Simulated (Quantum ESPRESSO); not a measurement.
**ZnSe (Stilleite): band edges against volume**

How do the gap and the masses of ZnSe (Stilleite) follow its volume? The cell was relaxed beforehand at this level; its volume lies 2.0 % under that of the starting entry.

Calculated with Quantum ESPRESSO 7.5; DFT PBEsol, scalar-relativistic, plane waves, GBRV ultrasoft pseudopotentials.

### Step 1. The structure

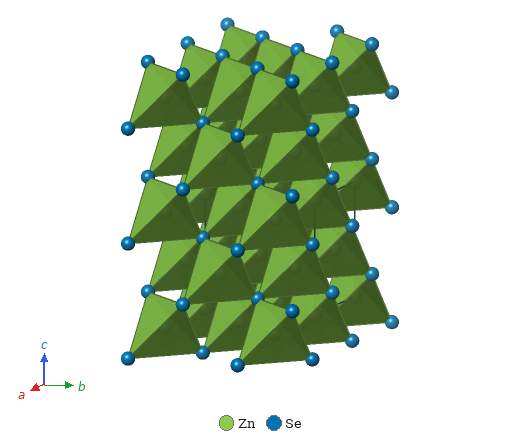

Start, viewed slightly off an axis; zinc green, selenium blue. 2×1×2 cells are drawn. This picture shows the conventional cell, with its axes. Some periodic images of atoms are drawn too.

### Step 2. Ground state

The ground state of the cell from which the strained cells are made.

File scf.in:

```
&control
   calculation = 'scf'
   prefix = 'x'
   outdir = './tmp'
   pseudo_dir = './pseudo'
   tprnfor = .true.
   tstress = .true.
/
&system
   ibrav = 0
   nat = 2
   ntyp = 2
   ecutwfc = 45.0
   ecutrho = 270.0
   occupations = 'fixed'
   nbnd = 15
/
&electrons
   conv_thr = 1.0d-12
   mixing_beta = 0.7
   electron_maxstep = 100
/
ATOMIC_SPECIES
 Zn     65.3800  Zn.upf
 Se     78.9710  Se.upf
CELL_PARAMETERS angstrom
     0.000000000    2.814467467    2.814467467
     2.814467467    0.000000000    2.814467467
     2.814467467    2.814467467    0.000000000
ATOMIC_POSITIONS crystal
 Zn     0.000000000   0.000000000   0.000000000
 Se     0.750000000   0.750000000   0.750000000
K_POINTS automatic
 6 6 6 0 0 0
```

Launch:

```console
> OMP_NUM_THREADS=1 mpirun -n 3 pw.x -nk 3 -in scf.in > scf.out
```

Log:

```text
Program PWSCF v.7.5

     This program is part of the open-source Quantum ESPRESSO suite
     for quantum simulation of materials; please cite
         "P. Giannozzi et al., J. Phys.:Condens. Matter 21 395502 (2009);
         "P. Giannozzi et al., J. Phys.:Condens. Matter 29 465901 (2017);
         "P. Giannozzi et al., J. Chem. Phys. 152 154105 (2020);
     in publications or presentations arising from this work. More details at

     Message from routine setup:
[...]
Total force =     0.000000     Total SCF correction =     0.000000

     Computing stress (Cartesian axis) and pressure

          total   stress  (Ry/bohr**3)                   (kbar)     P=        0.27
   0.00000184   0.00000000   0.00000000            0.27        0.00        0.00
   0.00000000   0.00000184   0.00000000            0.00        0.27        0.00
   0.00000000   0.00000000   0.00000184            0.00        0.00        0.27

     Writing all to output data dir ./tmp/x.save/ :
     XML data file, charge density, pseudopotentials, collected wavefunctions

   JOB DONE.
[key lines of the parts left out:]
!    total energy              =    -504.64275612 Ry
convergence has been achieved in  11 iterations
```

The job ended after 13 s (3 MPI ranks of Intel Xeon at 2.80GHz (Skylake/Cascade Lake), shared host; peak memory 0.08 GiB).

This step gave:

```yaml
free_energy: -6866.0145 eV
energy_per_atom: -3433.0072 eV
volume_per_atom: 22.29 Å³
pressure: 0.02700 GPa
gap_on_the_ground_state_mesh: 1.241 eV
```

At this level the gap is 1.24 eV on the k-mesh of the self-consistent run, which can miss the band edges.

### Step 3. Cell, V/V0 = 1

The unstrained member of the series.

Edit scf.in of step 2 so:

```diff
@@ -14,7 +14,8 @@
    ecutrho = 270.0
-   occupations = 'fixed'
-   nbnd = 15
+   occupations = 'smearing'
+   smearing = 'gaussian'
+   degauss = 0.001
 /
 &electrons
-   conv_thr = 1.0d-12
+   conv_thr = 1.0d-10
    mixing_beta = 0.7
```

Log:

```text
[banner, memory and clock lines left out]
Program PWSCF v.7.5

     Message from routine setup:
     using ibrav=0 with symmetry is DISCOURAGED, use correct ibrav instead

     G-vector sticks info

     bravais-lattice index     =            0
     lattice parameter (alat)  =       7.5216  a.u.
     unit-cell volume          =     300.8952 (a.u.)^3
     number of atoms/cell      =            2
     number of atomic types    =            2
[...]
Total force =     0.000000     Total SCF correction =     0.000000

     Computing stress (Cartesian axis) and pressure

          total   stress  (Ry/bohr**3)                   (kbar)     P=        0.28
   0.00000187  -0.00000000   0.00000000            0.28       -0.00        0.00
   0.00000000   0.00000187   0.00000000            0.00        0.28        0.00
   0.00000000   0.00000000   0.00000187            0.00        0.00        0.28

     XML data file, charge density, pseudopotentials, collected wavefunctions
[key lines of the parts left out:]
!    total energy              =    -504.64275612 Ry
the Fermi energy is     7.2884 ev
convergence has been achieved in   8 iterations
```

Elapsed: 10 s, on 3 MPI ranks; peak memory 0.08 GiB.

The pressure is 0.03 GPa.

The run ends at a pressure of 0.03 GPa.

### Step 4. Band edges, V/V0 = 1

Central differences along 13 directions give the curvature at each extremum. Two step lengths are used, which the caption names.

File bands.in:

```
&control
  verbosity = 'high'
   calculation = 'bands'
   prefix = 'x'
   outdir = './tmp'
   pseudo_dir = './pseudo'
/
&system
  nbnd = 21
   ibrav = 0
   nat = 2
   ntyp = 2
   ecutwfc = 45.0
   ecutrho = 270.0
   occupations = 'smearing'
   smearing = 'gaussian'
   degauss = 0.001
/
&electrons
  diago_full_acc = .true.
  diago_thr_init = 1.0d-9
   conv_thr = 1.0d-10
   mixing_beta = 0.7
   electron_maxstep = 100
/
ATOMIC_SPECIES
 Zn     65.3800  Zn.upf
 Se     78.9710  Se.upf
CELL_PARAMETERS angstrom
     0.000000000    2.814467467    2.814467467
     2.814467467    0.000000000    2.814467467
     2.814467467    2.814467467    0.000000000
ATOMIC_POSITIONS crystal
 Zn     0.000000000   0.000000000   0.000000000
 Se     0.750000000   0.750000000   0.750000000
K_POINTS crystal
 106
   0.000000000  0.000000000  0.000000000 1
   0.000000000  0.003583491  0.003583491 1
   0.003583491  0.000000000  0.003583491 1
   0.003583491  0.003583491  0.000000000 1
   0.002533911  0.002533911  0.005067822 1
  -0.002533911  0.002533911  0.000000000 1
   0.002533911  0.005067822  0.002533911 1
  -0.002533911  0.000000000  0.002533911 1
      [... 98 more points cut here ...]
```

Launch:

```console
> OMP_NUM_THREADS=1 mpirun -n 3 pw.x -nk 3 -in bands.in > bands.out
```

Log:

```text
[banner, memory and clock lines left out]
Program PWSCF v.7.5

     Atomic positions and unit cell read from directory:
     ./tmp/x.save/

     Message from routine setup:
     using ibrav=0 with symmetry is DISCOURAGED, use correct ibrav instead

     G-vector sticks info

     bravais-lattice index     =            0
     lattice parameter (alat)  =       7.5216  a.u.
     unit-cell volume          =     300.8952 (a.u.)^3
     number of atoms/cell      =            2
     number of atomic types    =            2
     number of electrons       =        26.00
[...]
12.2335  16.3163  17.9983  18.0029  19.4475

          k =-0.0000 0.0051 0.0000 (  1471 PWs)   bands (ev):

[...]
12.2335  16.3163  17.9983  18.0029  19.4475

          k =-0.0000-0.0000 0.0051 (  1471 PWs)   bands (ev):

[...]
12.2335  16.3163  17.9983  18.0029  19.4475

     [... levels at further points cut ...]
          k = 0.0110-0.0110-0.0110 (  1471 PWs)   bands (ev):

  -118.4611 -72.7889 -72.7889 -72.7889  -6.9206  -0.1341  -0.1339  -0.1339
     0.2570   0.2570   6.4647   6.5031   6.5031   7.7833  12.2290  12.2375
    12.2375  16.3331  17.9733  17.9733  19.4274

     XML data file, pseudopotentials, collected wavefunctions
```

It took 25 s on 3 MPI ranks; peak memory 0.08 GiB.

Principal masses from central differences at 0.008 and 0.03 1/Å; none where several bands meet, where no mass tensor could be fitted or where the gap at the point is too small for a parabola; 0.04 and 0.08 1/Å away from Γ, extrapolated to zero step, since the plane-wave count jumps with k. Band extrema:

| band | point | k1 | k2 | k3 | valleys in the zone | degeneracy | E - E_VBM (eV) | direct gap there (eV) | m1 (m_e) | m2 (m_e) | m3 (m_e) | DOS mass of one valley (m_e) | conductivity mass (m_e) | non-parabolicity (1/eV) |
| --- | --- | --- | --- | --- | --- | --- | --- | --- | --- | --- | --- | --- | --- | --- |
| conduction | Γ | 0 | 0 | 0 | 1 | 1 | 1.241 | 1.241 | 0.0912 | 0.0912 | 0.0912 | 0.0912 | 0.0912 | 0.83 |
| valence | Γ | 0 | 0 | 0 | 1 | 3 | 0 | 1.241 | - | - | - | - | - | - |

The gap is 1.241 eV. Spin–orbit coupling, left out, would remix the top valence bands.

### Step 5. Cell, V/V0 = 0.98

The volume is imposed; shape and ions relax where symmetry leaves them free.

The cell differs from the one that the last finished run ended in (a 3.980 → 3.954 Å, b 3.980 → 3.954 Å, c 3.980 → 3.954 Å).

Edit scf.in of step 3 so:

```diff
@@ -27,5 +27,5 @@
 CELL_PARAMETERS angstrom
-     0.000000000    2.814467467    2.814467467
-     2.814467467    0.000000000    2.814467467
-     2.814467467    2.814467467    0.000000000
+     0.000000000    2.795577854    2.795577854
+     2.795577854    0.000000000    2.795577854
+     2.795577854    2.795577854    0.000000000
 ATOMIC_POSITIONS crystal
```

Launch:

```console
> OMP_NUM_THREADS=1 mpirun -n 3 pw.x -nk 3 -in scf.in > scf.out
```

Log:

```text
[banner, memory and clock lines left out]
Program PWSCF v.7.5

     Message from routine setup:
     using ibrav=0 with symmetry is DISCOURAGED, use correct ibrav instead

     G-vector sticks info

     bravais-lattice index     =            0
     lattice parameter (alat)  =       7.4711  a.u.
     unit-cell volume          =     294.8773 (a.u.)^3
     number of atoms/cell      =            2
     number of atomic types    =            2
[...]
Total force =     0.000000     Total SCF correction =     0.000000

     Computing stress (Cartesian axis) and pressure

          total   stress  (Ry/bohr**3)                   (kbar)     P=       14.18
   0.00009643   0.00000000   0.00000000           14.18        0.00        0.00
   0.00000000   0.00009643  -0.00000000            0.00       14.18       -0.00
  -0.00000000  -0.00000000   0.00009643           -0.00       -0.00       14.18

     XML data file, charge density, pseudopotentials, collected wavefunctions
[key lines of the parts left out:]
!    total energy              =    -504.64234499 Ry
the Fermi energy is     7.6914 ev
convergence has been achieved in   7 iterations
```

Elapsed: 6.2 s, on 3 MPI ranks; peak memory 0.16 GiB.

The pressure is 1.42 GPa.

The run ends at a pressure of 1.42 GPa.

### Step 6. Band edges, V/V0 = 0.98

File bands.in:

```
&control
  verbosity = 'high'
   calculation = 'bands'
   prefix = 'x'
   outdir = './tmp'
   pseudo_dir = './pseudo'
/
&system
  nbnd = 21
   ibrav = 0
   nat = 2
   ntyp = 2
   ecutwfc = 45.0
   ecutrho = 270.0
   occupations = 'smearing'
   smearing = 'gaussian'
   degauss = 0.001
/
&electrons
  diago_full_acc = .true.
  diago_thr_init = 1.0d-9
   conv_thr = 1.0d-10
   mixing_beta = 0.7
   electron_maxstep = 100
/
ATOMIC_SPECIES
 Zn     65.3800  Zn.upf
 Se     78.9710  Se.upf
CELL_PARAMETERS angstrom
     0.000000000    2.795577854    2.795577854
     2.795577854    0.000000000    2.795577854
     2.795577854    2.795577854    0.000000000
ATOMIC_POSITIONS crystal
 Zn     0.000000000   0.000000000   0.000000000
 Se     0.750000000   0.750000000   0.750000000
K_POINTS crystal
 106
   0.000000000  0.000000000  0.000000000 1
   0.000000000  0.003559440  0.003559440 1
   0.003559440  0.000000000  0.003559440 1
   0.003559440  0.003559440  0.000000000 1
   0.002516904  0.002516904  0.005033809 1
  -0.002516904  0.002516904  0.000000000 1
   0.002516904  0.005033809  0.002516904 1
  -0.002516904  0.000000000  0.002516904 1
      [... 98 more points cut here ...]
```

Launch:

```console
> OMP_NUM_THREADS=1 mpirun -n 3 pw.x -nk 3 -in bands.in > bands.out
```

Log:

```text
[banner, memory and clock lines left out]
Program PWSCF v.7.5

     Atomic positions and unit cell read from directory:
     ./tmp/x.save/

     Message from routine setup:
     using ibrav=0 with symmetry is DISCOURAGED, use correct ibrav instead

     G-vector sticks info

     bravais-lattice index     =            0
     lattice parameter (alat)  =       7.4711  a.u.
     unit-cell volume          =     294.8773 (a.u.)^3
     number of atoms/cell      =            2
     number of atomic types    =            2
     number of electrons       =        26.00
[...]
12.5022  16.6713  18.3189  18.3237  19.7689

          k = 0.0000 0.0050-0.0000 (  1459 PWs)   bands (ev):

[...]
12.5022  16.6713  18.3189  18.3237  19.7689

          k = 0.0000 0.0000 0.0050 (  1459 PWs)   bands (ev):

[...]
12.5022  16.6713  18.3189  18.3237  19.7689

     [... levels at further points cut ...]
          k = 0.0109-0.0109-0.0109 (  1459 PWs)   bands (ev):

  -118.2401 -72.5677 -72.5677 -72.5677  -6.7802   0.0635   0.0638   0.0638
     0.4740   0.4740   6.7438   6.7810   6.7810   8.1407  12.4979  12.5063
    12.5063  16.6880  18.2935  18.2935  19.7490

     XML data file, pseudopotentials, collected wavefunctions
```

Wall time 15 s (3 MPI ranks); peak memory 0.16 GiB; 43 s of CPU time.

Principal masses from central differences at 0.008 and 0.03 1/Å; none where several bands meet, where no mass tensor could be fitted or where the gap at the point is too small for a parabola; 0.04 and 0.08 1/Å away from Γ, extrapolated to zero step, since the plane-wave count jumps with k. Band extrema:

| band | point | k1 | k2 | k3 | valleys in the zone | degeneracy | E - E_VBM (eV) | direct gap there (eV) | m1 (m_e) | m2 (m_e) | m3 (m_e) | DOS mass of one valley (m_e) | conductivity mass (m_e) | non-parabolicity (1/eV) |
| --- | --- | --- | --- | --- | --- | --- | --- | --- | --- | --- | --- | --- | --- | --- |
| conduction | Γ | 0 | 0 | 0 | 1 | 1 | 1.322 | 1.322 | 0.0951 | 0.0951 | 0.0951 | 0.0951 | 0.0951 | 0.79 |
| valence | Γ | 0 | 0 | 0 | 1 | 3 | 0 | 1.322 | - | - | - | - | - | - |

The gap is 1.322 eV, +81 meV against the first member of the series.

### Step 7. Cell, V/V0 = 1.02

The cell differs from the one that the last finished run ended in (a 3.954 → 4.007 Å, b 3.954 → 4.007 Å, c 3.954 → 4.007 Å).

Edit scf.in of step 5 so:

```diff
@@ -27,5 +27,5 @@
 CELL_PARAMETERS angstrom
-     0.000000000    2.795577854    2.795577854
-     2.795577854    0.000000000    2.795577854
-     2.795577854    2.795577854    0.000000000
+     0.000000000    2.833106868    2.833106868
+     2.833106868    0.000000000    2.833106868
+     2.833106868    2.833106868    0.000000000
 ATOMIC_POSITIONS crystal
```

Launch:

```console
> OMP_NUM_THREADS=1 mpirun -n 3 pw.x -nk 3 -in scf.in > scf.out
```

Log:

```text
[banner, memory and clock lines left out]
Program PWSCF v.7.5

     Message from routine setup:
     using ibrav=0 with symmetry is DISCOURAGED, use correct ibrav instead

     G-vector sticks info

     bravais-lattice index     =            0
     lattice parameter (alat)  =       7.5714  a.u.
     unit-cell volume          =     306.9131 (a.u.)^3
     number of atoms/cell      =            2
     number of atomic types    =            2
[...]
Total force =     0.000000     Total SCF correction =     0.000000

     Computing stress (Cartesian axis) and pressure

          total   stress  (Ry/bohr**3)                   (kbar)     P=      -12.26
  -0.00008336   0.00000000   0.00000000          -12.26        0.00        0.00
   0.00000000  -0.00008336   0.00000000            0.00      -12.26        0.00
   0.00000000   0.00000000  -0.00008336            0.00        0.00      -12.26

     XML data file, charge density, pseudopotentials, collected wavefunctions
[key lines of the parts left out:]
!    total energy              =    -504.64262066 Ry
the Fermi energy is     6.9002 ev
convergence has been achieved in   8 iterations
```

Run time: 9.4 s. Hardware: 3 MPI ranks; peak memory 0.16 GiB; 27 s of CPU time.

The pressure is -1.23 GPa.

The run ends at a pressure of -1.23 GPa.

### Step 8. Band edges, V/V0 = 1.02

File bands.in:

```
&control
  verbosity = 'high'
   calculation = 'bands'
   prefix = 'x'
   outdir = './tmp'
   pseudo_dir = './pseudo'
/
&system
  nbnd = 21
   ibrav = 0
   nat = 2
   ntyp = 2
   ecutwfc = 45.0
   ecutrho = 270.0
   occupations = 'smearing'
   smearing = 'gaussian'
   degauss = 0.001
/
&electrons
  diago_full_acc = .true.
  diago_thr_init = 1.0d-9
   conv_thr = 1.0d-10
   mixing_beta = 0.7
   electron_maxstep = 100
/
ATOMIC_SPECIES
 Zn     65.3800  Zn.upf
 Se     78.9710  Se.upf
CELL_PARAMETERS angstrom
     0.000000000    2.833106868    2.833106868
     2.833106868    0.000000000    2.833106868
     2.833106868    2.833106868    0.000000000
ATOMIC_POSITIONS crystal
 Zn     0.000000000   0.000000000   0.000000000
 Se     0.750000000   0.750000000   0.750000000
K_POINTS crystal
 106
   0.000000000  0.000000000  0.000000000 1
   0.000000000  0.003607224  0.003607224 1
   0.003607224  0.000000000  0.003607224 1
   0.003607224  0.003607224  0.000000000 1
   0.002550692  0.002550692  0.005101385 1
  -0.002550692  0.002550692  0.000000000 1
   0.002550692  0.005101385  0.002550692 1
  -0.002550692  0.000000000  0.002550692 1
      [... 98 more points cut here ...]
```

Launch:

```console
> OMP_NUM_THREADS=1 mpirun -n 3 pw.x -nk 3 -in bands.in > bands.out
```

Log:

```text
[banner, memory and clock lines left out]
Program PWSCF v.7.5

     Atomic positions and unit cell read from directory:
     ./tmp/x.save/

     Message from routine setup:
     using ibrav=0 with symmetry is DISCOURAGED, use correct ibrav instead

     G-vector sticks info

     bravais-lattice index     =            0
     lattice parameter (alat)  =       7.5714  a.u.
     unit-cell volume          =     306.9131 (a.u.)^3
     number of atoms/cell      =            2
     number of atomic types    =            2
     number of electrons       =        26.00
[...]
11.9748  15.9746  17.6897  17.6943  19.1375

          k =-0.0000 0.0051 0.0000 (  1471 PWs)   bands (ev):

[...]
11.9748  15.9746  17.6897  17.6943  19.1375

          k =-0.0000-0.0000 0.0051 (  1471 PWs)   bands (ev):

[...]
11.9748  15.9746  17.6897  17.6943  19.1375

     [... levels at further points cut ...]
          k = 0.0110-0.0110-0.0110 (  1498 PWs)   bands (ev):

  -118.6753 -73.0034 -73.0033 -73.0033  -7.0565  -0.3261  -0.3258  -0.3258
     0.0466   0.0466   6.1971   6.2369   6.2369   7.4406  11.9700  11.9788
    11.9788  15.9914  17.6651  17.6651  19.1173

     XML data file, pseudopotentials, collected wavefunctions
```

The job ended after 24 s (3 MPI ranks; peak memory 0.16 GiB).

Principal masses from central differences at 0.008 and 0.03 1/Å; none where several bands meet, where no mass tensor could be fitted or where the gap at the point is too small for a parabola; 0.04 and 0.08 1/Å away from Γ, extrapolated to zero step, since the plane-wave count jumps with k. Band extrema:

| band | point | k1 | k2 | k3 | valleys in the zone | degeneracy | E - E_VBM (eV) | direct gap there (eV) | m1 (m_e) | m2 (m_e) | m3 (m_e) | DOS mass of one valley (m_e) | conductivity mass (m_e) | non-parabolicity (1/eV) |
| --- | --- | --- | --- | --- | --- | --- | --- | --- | --- | --- | --- | --- | --- | --- |
| conduction | Γ | 0 | 0 | 0 | 1 | 1 | 1.163 | 1.163 | 0.0874 | 0.0874 | 0.0874 | 0.0874 | 0.0874 | 0.88 |
| valence | Γ | 0 | 0 | 0 | 1 | 3 | 0 | 1.163 | - | - | - | - | - | - |

The gap is 1.163 eV, -78 meV against the first member of the series.

### Step 9. Cell, V/V0 = 0.96

The cell differs from the one that the last finished run ended in (a 4.007 → 3.926 Å, b 4.007 → 3.926 Å, c 4.007 → 3.926 Å).

Edit scf.in of step 7 so:

```diff
@@ -27,5 +27,5 @@
 CELL_PARAMETERS angstrom
-     0.000000000    2.833106868    2.833106868
-     2.833106868    0.000000000    2.833106868
-     2.833106868    2.833106868    0.000000000
+     0.000000000    2.776429460    2.776429460
+     2.776429460    0.000000000    2.776429460
+     2.776429460    2.776429460    0.000000000
 ATOMIC_POSITIONS crystal
```

Launch:

```console
> OMP_NUM_THREADS=1 mpirun -n 3 pw.x -nk 3 -in scf.in > scf.out
```

Log:

```text
[banner, memory and clock lines left out]
Program PWSCF v.7.5

     Message from routine setup:
     using ibrav=0 with symmetry is DISCOURAGED, use correct ibrav instead

     G-vector sticks info

     bravais-lattice index     =            0
     lattice parameter (alat)  =       7.4199  a.u.
     unit-cell volume          =     288.8594 (a.u.)^3
     number of atoms/cell      =            2
     number of atomic types    =            2
[...]
Total force =     0.000000     Total SCF correction =     0.000000

     Computing stress (Cartesian axis) and pressure

          total   stress  (Ry/bohr**3)                   (kbar)     P=       29.80
   0.00020257   0.00000000   0.00000000           29.80        0.00        0.00
   0.00000000   0.00020257  -0.00000000            0.00       29.80       -0.00
   0.00000000  -0.00000000   0.00020257            0.00       -0.00       29.80

     XML data file, charge density, pseudopotentials, collected wavefunctions
[key lines of the parts left out:]
!    total energy              =    -504.64132182 Ry
the Fermi energy is     8.1102 ev
convergence has been achieved in   8 iterations
```

Run time: 6.2 s. Hardware: 3 MPI ranks; peak memory 0.17 GiB.

The pressure is 2.98 GPa.

The run ends at a pressure of 2.98 GPa.

(Part 1 of 3 ends here.)

[Launcher and loader lines and one remark on files are left out of these logs.]

[Logs are printed without paths, hosts, clocks, repeated set-up lines and the standing remarks that a program may print on its own settings, such as how far it seeks lower states.]

[Hosts, paths, dates, database ids (printed as entryN), source tags and the programs' standing remarks are cut or masked in the printed files.]
